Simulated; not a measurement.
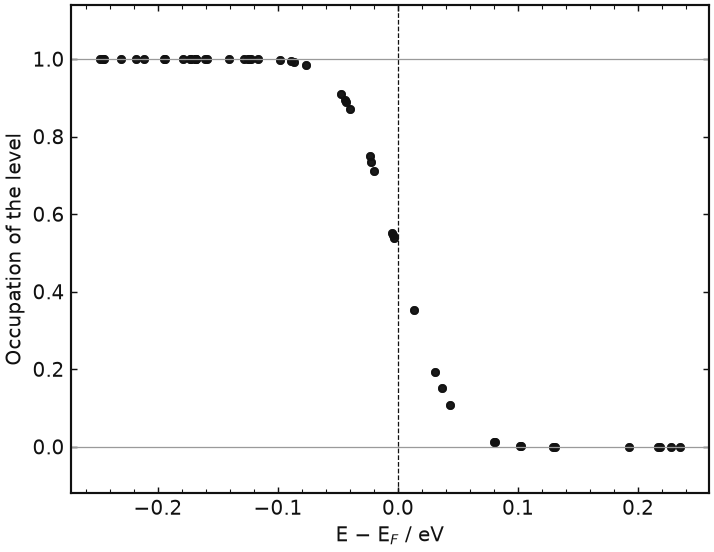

Occupations of the one-electron levels of the k mesh against their energy, from a run on TaC, space group Fm-3m, 2 atoms in the cell, with the program.

Which smearing scheme was used (Fermi-Dirac, Gaussian, Methfessel-Paxton or cold), and about what width?

Answer. Gaussian smearing with a width of 0.05 eV. The occupations stay between 0 and 1 and die off fast, as an error function; the slope at the Fermi level is 1/(√π × width).

Timing: the run behind this (2 atoms in its input) took 15 s of wall time on 4 threads of Arm Neoverse V2, with a peak memory of 0.51 GiB. The host was shared, so the time is rough. The program was a development build.
